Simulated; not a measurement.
# Lattice dynamics of SrNbO3 (Pm-3m), part 3 of 3

Wanted: phonon frequencies of SrNbO3 (Pm-3m) and what follows from them.

DFT PBEsol, scalar-relativistic, plane waves, PAW; PAW set soft_1.

So far. Step 3 (Tight relaxation): The forces vanish by symmetry and the pressure is -0.001 GPa, within the tolerances set. The cell now holds 12.97 Å³/atom. Step 4 (Zone-centre response): Before it was imposed, the acoustic sum rule was missed by 3.4e-4 eV/Å². Small misses are needed for a sound result but don't prove that mesh and cutoff are converged. The lowest optical mode is real, 88.7 cm⁻¹. The relaxed cell has a = 4.018 Å (conventional setting).

## Step 5: Response at finite wavevector (continued)

The phonon density of states has structure finer than the step of the table below, so its rows give means over 50 cm⁻¹, whole bins alone (the curve runs from -95 to 775 cm⁻¹). Peaks (cm⁻¹: height): 75.0: 0.0814, 95.0: 0.0936, 145.0: 0.0367, 225.0: 0.0268, 295.0: 0.0559, 355.0: 0.0340, 645.0: 0.0480.

Tetrahedra on a 16×16×16 mesh, mean over bins of 10 cm-1. Interpolated from a 4×4×4 q mesh. Phonon density of states against wavenumber; means over each step:

```tsv
wavenumber (cm⁻¹)	phonon density of states (1/cm⁻¹/cell)
-50	0.00205
0	0.00169
50	0.0193
100	0.0545
150	0.0267
200	0.0188
250	0.0162
300	0.0391
350	0.0265
400	0.0258
450	0.00845
500	0
550	0
600	0.0173
650	0.0307
700	0.0100
750	0.00195
```

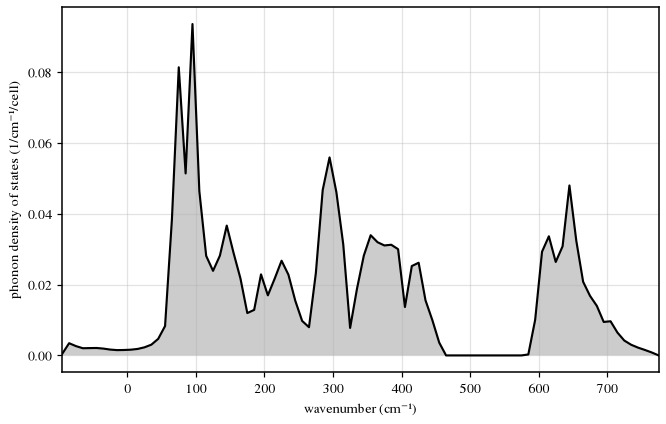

Phonon density of states, plotted against wavenumber.

The partial phonon density of states has structure finer than the step of the table below, so its rows give means over 50 cm⁻¹, whole bins alone (the curve runs from -99.9 to 803 cm⁻¹). Peaks (cm⁻¹: height): Nb 155.5: 0.0135, 229.3: 0.0116, 297.4: 0.0211, 359.9: 0.00641; O -60.2: 0.00573, 127.1: 0.0171, 206.6: 0.0136, 286.1: 0.0347, 359.9: 0.0262, 615.3: 0.0304, 643.7: 0.0411; Sr 76.0: 0.0663.

Phonopy on the run's constants, 15x15x15 mesh, Gaussian sigma 6.4 cm-1. Interpolated from a 4×4×4 q mesh. Partial phonon density of states against wavenumber; means over each step; values in 1/cm⁻¹/cell:

```tsv
wavenumber (cm⁻¹)	Nb	O	Sr
-50	1.6e-5	0.00228	4.0e-6
0	5.9e-5	7.6e-4	5.5e-5
50	0.00103	0.00267	0.0164
100	0.00580	0.00725	0.0411
150	0.0110	0.0144	0.00132
200	0.00841	0.0101	3.0e-4
250	0.00583	0.0104	1.6e-4
300	0.0132	0.0253	1.6e-4
350	0.00503	0.0214	2.1e-4
400	0.00526	0.0201	3.1e-4
450	0.00251	0.00604	5.8e-5
500	4.1e-7	8.2e-7	0
550	5.1e-7	7.7e-6	0
600	0.00106	0.0163	0
650	7.0e-4	0.0298	0
700	6.1e-5	0.0100	0
750	4.7e-6	0.00203	0
```

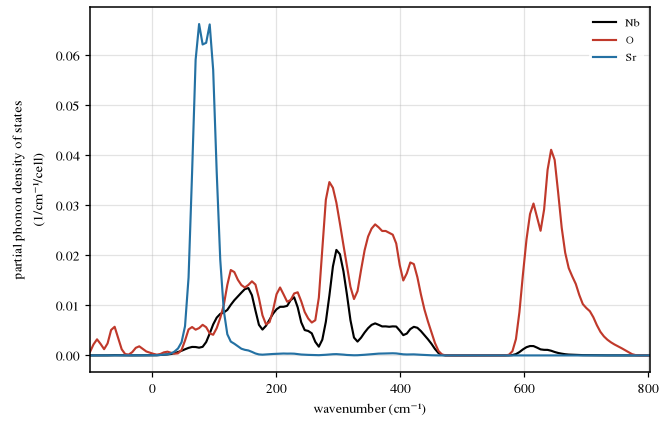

Partial phonon density of states against wavenumber.

Symmetry leaves 10 wavevectors to solve. The lowest mode among them, the acoustic zeros apart, lies at q = (0, -0.5, -0.5) and is imaginary, 95.3i cm⁻¹, so the energy falls along it.

## Step 6: Another isotope, element O, natural mass 15.999 amu

An isotope changes the mass and not the force constants, so no new electronic calculation is needed; the shifts show which modes move this element.

The same force constants with the mass of O changed from 15.999 to 17.999 u (phonopy, no LO-TO term). Both lists are sorted by frequency; levels can cross, so a row need not hold one and the same mode. Modes under 3 cm⁻¹ are left out. Isotope shifts, by row, the first 40 of 57 rows:

```tsv
q	rank	natural mass (cm⁻¹)	changed mass (cm⁻¹)
0 0 0	4	88.68	87.7
0 0 0	5	88.68	87.7
0 0 0	6	88.68	87.7
0 0 0	7	290.5	273.9
0 0 0	8	290.5	273.9
0 0 0	9	290.5	273.9
0 0 0	10	360	346.3
0 0 0	11	360	346.3
0 0 0	12	360	346.3
0 0 0	13	618.1	585.1
0 0 0	14	618.1	585.1
0 0 0	15	618.1	585.1
0 0 0.25	1	57.51	57.24
0 0 0.25	2	57.51	57.24
0 0 0.25	3	96.28	94.59
0 0 0.25	4	96.28	94.59
0 0 0.25	5	105.5	105.5
0 0 0.25	6	178.8	174.8
0 0 0.25	7	278.6	262.8
0 0 0.25	8	278.6	262.8
0 0 0.25	9	302.5	285.2
0 0 0.25	10	343.5	329.6
0 0 0.25	11	343.5	329.6
0 0 0.25	12	414.6	399.6
0 0 0.25	13	610.8	578.3
0 0 0.25	14	610.8	578.3
0 0 0.25	15	650.6	614.3
0 0 -0.5	1	70.51	70.49
0 0 -0.5	2	70.51	70.49
0 0 -0.5	3	110.6	108.6
0 0 -0.5	4	110.6	108.6
0 0 -0.5	5	130.6	130.6
0 0 -0.5	6	226.1	221.1
0 0 -0.5	7	273.1	257.6
0 0 -0.5	8	273.1	257.6
0 0 -0.5	9	311.6	293.8
0 0 -0.5	10	337.3	322.4
0 0 -0.5	11	337.3	322.4
0 0 -0.5	12	458.3	441.9
0 0 -0.5	13	603.2	571.2
```

A mode of this element alone would shift by -5.72 %. The highest zone-centre frequency without the field goes from 618.1 to 585.1 cm⁻¹ (-5.3 %). The product of the frequency ratios over all optical modes at Γ is 0.612; the product rule, (m/m′)^(3k/2) (M′/M)^(3/2) with k = 3 such atoms and M the mass of the cell, gives 0.612.

## Step 7: Isotope substitution, element Sr, natural mass 87.62 amu

The same for Sr, from 87.62 to 85.91 u.

The same force constants with the mass of Sr changed from 87.620 to 85.909 u (phonopy, no LO-TO term). Both lists are sorted by frequency; levels can cross, so a row need not hold one and the same mode. Modes under 3 cm⁻¹ are left out. Isotope shifts, by row, the first 40 of 57 rows:

```tsv
q	rank	natural mass (cm⁻¹)	changed mass (cm⁻¹)
0 0 0	4	88.68	89.22
0 0 0	5	88.68	89.22
0 0 0	6	88.68	89.22
0 0 0	7	290.5	290.5
0 0 0	8	290.5	290.5
0 0 0	9	290.5	290.5
0 0 0	10	360	360
0 0 0	11	360	360
0 0 0	12	360	360
0 0 0	13	618.1	618.1
0 0 0	14	618.1	618.1
0 0 0	15	618.1	618.1
0 0 0.25	1	57.51	57.92
0 0 0.25	2	57.51	57.92
0 0 0.25	3	96.28	96.53
0 0 0.25	4	96.28	96.53
0 0 0.25	5	105.5	106.5
0 0 0.25	6	178.8	178.8
0 0 0.25	7	278.6	278.6
0 0 0.25	8	278.6	278.6
0 0 0.25	9	302.5	302.5
0 0 0.25	10	343.5	343.5
0 0 0.25	11	343.5	343.5
0 0 0.25	12	414.6	414.6
0 0 0.25	13	610.8	610.8
0 0 0.25	14	610.8	610.8
0 0 0.25	15	650.6	650.6
0 0 -0.5	1	70.51	71.21
0 0 -0.5	2	70.51	71.21
0 0 -0.5	3	110.6	110.6
0 0 -0.5	4	110.6	110.6
0 0 -0.5	5	130.6	131.9
0 0 -0.5	6	226.1	226.1
0 0 -0.5	7	273.1	273.1
0 0 -0.5	8	273.1	273.1
0 0 -0.5	9	311.6	311.6
0 0 -0.5	10	337.3	337.3
0 0 -0.5	11	337.3	337.3
0 0 -0.5	12	458.3	458.3
0 0 -0.5	13	603.2	603.2
```

A mode of this element alone would shift by +0.99 %. The highest zone-centre frequency without the field goes from 618.1 to 618.1 cm⁻¹ (+0.0 %). The product of the frequency ratios over all optical modes at Γ is 1.019; the product rule, (m/m′)^(3k/2) (M′/M)^(3/2) with k = 1 such atoms and M the mass of the cell, gives 1.018.

## Step 8: Outcome

```json
{
  "space group after relaxation (within 0.01 Å)": "Pm-3m",
  "volume per atom": "13.0 Å³",
  "electronic character": "no gap on this mesh",
  "highest optical mode at the zone centre (no LO-TO term)": "618 cm⁻¹",
  "lowest optical zone-centre mode": "88.7 cm⁻¹",
  "lowest mode on the q mesh (acoustic modes at Γ apart)": "-95.3 cm⁻¹",
  "highest frequency on the path or at a solved wavevector": "772 cm⁻¹",
  "imaginary modes on the 4×4×4 q mesh": "yes"
}
```

Modes are clearly imaginary (beyond 10i cm⁻¹) at 3 of the 10 irreducible wavevectors, most at q = (0, -0.5, -0.5) (95.3i cm⁻¹), so this structure is not a minimum of the energy. The optical modes at Γ span 89 to 618 cm⁻¹. The highest mode in this list at Γ, 618.1 cm⁻¹, is mostly motion of O (94 % of the kinetic energy). With no gap, or one that is small against the smearing, the frequencies hang on the k mesh and the smearing, most of all near Kohn anomalies. The phonon runs are without spin polarisation, although the cell has an odd electron count. The PAW files were made for PBE and serve the other functionals too. These are harmonic frequencies at zero temperature: anharmonic shifts, linewidths and thermal expansion are left out.

Measured cost of this study's runs, whether or not they are used above (PBEsol, SrNbO3, cutoff 420 eV), all on 4 threads of Intel Xeon 6975P-C (Granite Rapids), shared host:

| run | atoms | k-mesh | q-mesh | runs | wall time |
| --- | --- | --- | --- | --- | --- |
| SCF | 5 | 4×4×4 to 12×12×12 | – | 3 | 0.4 to 1.6 s each |
| cell relaxation | 5 | 10×10×10 to 12×12×12 | – | 2 | 5.5 to 6.1 s each |
| DFPT phonons | 5 | 12×12×12 | various | 4 | 36 s to 15 min each |
| SCF | 10 | 10×6×6 to 10×10×10 | – | 27 | 2.6 to 9.5 s each |
| cell relaxation | 10 | 10×6×6 to 10×10×10 | – | 8 | 7.4 to 75 s each |
| DFPT phonons | 10 | 6×6×10 to 10×10×10 | – | 3 | 93 s to 15 min each |

[Logs are printed without paths, hosts, clocks, repeated set-up lines and the standing remarks that a program may print on its own settings, such as how far it seeks lower states.]

[Hosts, paths, dates, database ids (printed as entryN), source tags and the programs' standing remarks are cut or masked in the printed files.]
